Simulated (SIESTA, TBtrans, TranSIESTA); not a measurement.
# point contact of two Pt(111) tips, apexes (Pt and Pt) 3.16 Å apart as built, 3 x 3 cell (relaxed at zero bias, lead layers held): electron transport, part 4 of 4

The experiment to be met: the conductance histogram of clean platinum break junctions at 4.2 K has a large peak at 1.4 to 1.8 G0, from contacts of one atom (Measurement of the conductance of a hydrogen molecule (2002), arXiv cond-mat/0208407). Which level of theory is enough for the transmission of point contact of two Pt(111) tips, apexes (Pt and Pt) 3.16 Å apart as built, 3 x 3 cell (relaxed at zero bias, lead layers held)? The current runs along the third cell vector; the first and last atoms are layers of the leads.

SIESTA 5.4.2, TBtrans 5.4.2 and TranSIESTA 5.4.2; PBE, numerical atomic orbitals (SZP), PseudoDojo norm-conserving files converted to PSML; other levels are named step by step (the session's first sound run).

So far, transmission at the Fermi level: step 5 (T(E) at 0 V, case PBE, SZP, periodic) 0.953; step 7 (case basis SZ) 0.286; step 9 (case basis DZP) 1.02; step 11 (LDA PseudoDojo norm-conserving, case functional LDA) 0.999; step 12 (case transverse k mesh 1×1) 0.893.

## Step 14: T(E) at 0 V

This step: PBE, numerical atomic orbitals (SZP), PseudoDojo norm-conserving files converted to PSML; open system by non-equilibrium Green functions (TBtrans 5.4.2).

The input, TBT.fdf:

```
TS.Voltage 0 eV
%block TBT.k
  4 0 0 0.0
  0 4 0 0.0
  0 0 1 0.0
%endblock TBT.k
%block TBT.Contour.line
  from -1.02 eV to 1.02 eV
  delta 0.04 eV
  method mid-rule
%endblock TBT.Contour.line
TBT.T.Bulk true
TBT.DOS.Gf true
TBT.T.Eig 5
TBT.Elecs.Eta 0.0001 eV
%include DEV.fdf
```

Started as:

```bash
> OMP_NUM_THREADS=1 mpirun -n 8 tbtrans TBT.fdf > open.tbt0.out
```

What it wrote:

```text
[set-up: chosen lines alone; mixer, timer, moment and ruler lines and repeats of a warning are left out throughout]
                           *  WELCOME TO TBtrans  *
reinit: Reading from file TBT.fdf
reinit: System Label: DEV
tbt: Number of transport k-points = 10
tbt: Electronic temperature (reference)             =  300.0000 K
tbt: No applied bias
tbt:           >> Electrodes <<
tbt: >> Left
tbt:   Chemical shift                               =    0.000000 eV
tbt:   Electronic temperature                       =  300.000000 K
tbt:   Electrode self-energy imaginary Eta          =  0.1000E-03 eV
tbt: >> Right
tbt:   Chemical shift                               =    0.000000 eV
tbt:   Electronic temperature                       =  300.000000 K
tbt:   Electrode self-energy imaginary Eta          =  0.1000E-03 eV
ts:              >> TBtrans contour <<
 Left principal cell is perfect!
 Right principal cell is perfect!
Region (17): [A]-device
  [ 28 -- 44 ]
  [ 1 -- 27 ]
  [ 28 -- 31 ]
  [ 45 -- 71 ]
  [ 32 -- 44 ]
Region (2): [TRI] device region
tbt: [memory] sum of electrode and sparse: 31.225 MB
tbt: Estimated file size of DEV.TBT.nc: 1.822 MB
[...]
Currents (ensure entire Fermi function window):
Left -> Right, V [V] / I [A]:  0.00000     V /  0.00000     A
Left -> Right, V [V] / P [W]:  0.00000     V /  0.00000     W
```

It took 8.8 min on 8 MPI ranks of Arm Neoverse N1, shared host; peak memory 0.82 GiB.

The run finished with changed settings (negf = true); it serves as a test.

The cycle met its tolerances with 2.9 electrons too many, so this case is not a sound solution and its transmission is not used. The charge balance is the check that shows it.

Side by side:

```tsv
quantity	this run	sound run	difference
transmission at the Fermi level	1.2188	0.95339	0.265
conductance (G₀)	1.2219	1.0058	0.216
```

The two runs differ clearly in the transmission at the Fermi level: 1.22 against 0.953.

## Step 15: The ladder of levels

This step: transmission of one junction over levels of basis, functional and code, with cost (SIESTA post-processed).

The levels are set side by side. They share one geometry, unless a row names other leads, so they differ by the settings that each row names.

Times from shared hosts; unsound rungs are left out. Ladder, by row:

```tsv
level	program	T at E_F, sum over listed spins	conductance (G0)	r.m.s. of T(E) from the first row	core-minutes, all zero-bias steps
PBE, SZP, periodic	TBtrans	0.9534	1.006	0	200.8
basis SZ	TBtrans	0.2855	0.3142	0.4206	102.8
basis DZP	TBtrans	1.024	1.052	0.02319	561.4
functional LDA	TBtrans	0.9989	1.046	0.0177	196.2
transverse k mesh 1×1	TBtrans	0.8925	1.004	0.1862	158.9
```

1e-10 stands for smaller values and for energies where a level's lead has no channel. The transmission by energy, zero at the Fermi level:

```tsv
energy (eV)	PBE, SZP, periodic	basis SZ	basis DZP	functional LDA	transverse k mesh 1×1
-1.000	0.235	0.225	0.197	0.242	0.110
-0.800	0.214	0.210	0.191	0.214	0.553
-0.600	0.468	0.199	0.468	0.490	0.486
-0.560	0.473	0.192	0.470	0.508	0.436
-0.400	0.356	0.189	0.356	0.365	0.476
-0.200	0.588	0.188	0.554	0.624	0.548
-0.040	1.07	0.337	1.12	1.11	0.780
0.000	0.953	0.286	1.02	0.999	0.893
0.040	1.19	0.384	1.23	1.24	1.41
0.200	0.827	0.231	0.854	0.861	0.826
0.400	0.689	0.230	0.702	0.696	0.886
0.600	0.668	0.206	0.681	0.677	0.572
0.800	0.704	0.247	0.722	0.704	0.442
1.000	0.705	0.273	0.725	0.707	0.388
```

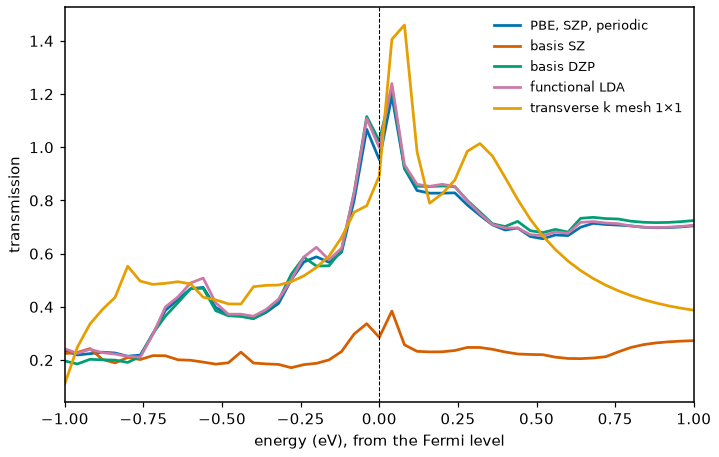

Transmission against energy.

## Step 16: Results

```yaml
conductance_pbe_szp_periodic: 1.01 G₀
conductance_basis_sz: 0.314 G₀
conductance_basis_dzp: 1.05 G₀
conductance_functional_lda: 1.05 G₀
conductance_transverse_k_mesh_1x1: 1.00 G₀
largest_force_component_left_on_a_free_atom_in_the_relaxation_shown_at_its_settings: 0.0296 eV/Å
```

With T(E) at one k-point, a test of sampling and no level, the conductance is 1.00 G0. The conductance is 1.05 G0 by basis DZP and spans 0.314 (basis SZ) to 1.05 G0 (basis DZP) over the 4 levels of the ladder counted here; side tests aren't counted. So the choice decides the result. Against the experiment, the case PBE, SZP, periodic gives 1.01 G0, which is lower; 0 of the 5 cases fall between 1.4 and 1.8 G0. A histogram averages over many geometries, of which this is one. Among rungs that give a conductance the cost spans 103 to 561 core-minutes on shared hosts, where costs within about 30 % count as alike and the number of cycles enters too; among the ladder's rungs the cheapest within 10 % of the conductance by PBE, SZP, periodic is transverse k mesh 1×1, functional LDA or PBE, SZP, periodic, a match at the Fermi level that need not hold over the whole curve. The lower face lies in the electrode layer itself, so the junction's own Hamiltonian is kept there and the leads enter by their self-energies alone. In the case functional LDA T(E) doesn't run one way near the Fermi level; it lies from 0.83 to 1.2 within 0.08 eV. T(E) is not on one transverse mesh throughout (4×4 and 1×1), so differences between cases hold the meshes' errors too. After the relaxation the apexes stand 3.78 Å apart. Spin-orbit coupling is left out. Of the session's 20 records, 6 are not shown: repeated electrode runs and relaxations, cycles of the same form as earlier ones, some side tests of settings, or summaries that rest on unsound runs.

[Logs are printed without paths, hosts, clocks, repeated set-up lines and the standing remarks that a program may print on its own settings, such as how far it seeks lower states.]

[Hosts, paths, dates, database ids (printed as entryN), source tags and the programs' standing remarks are cut or masked in the printed files.]

[The hand estimate by Mott's formula is printed only where it lies within 25 % of the full integral.]
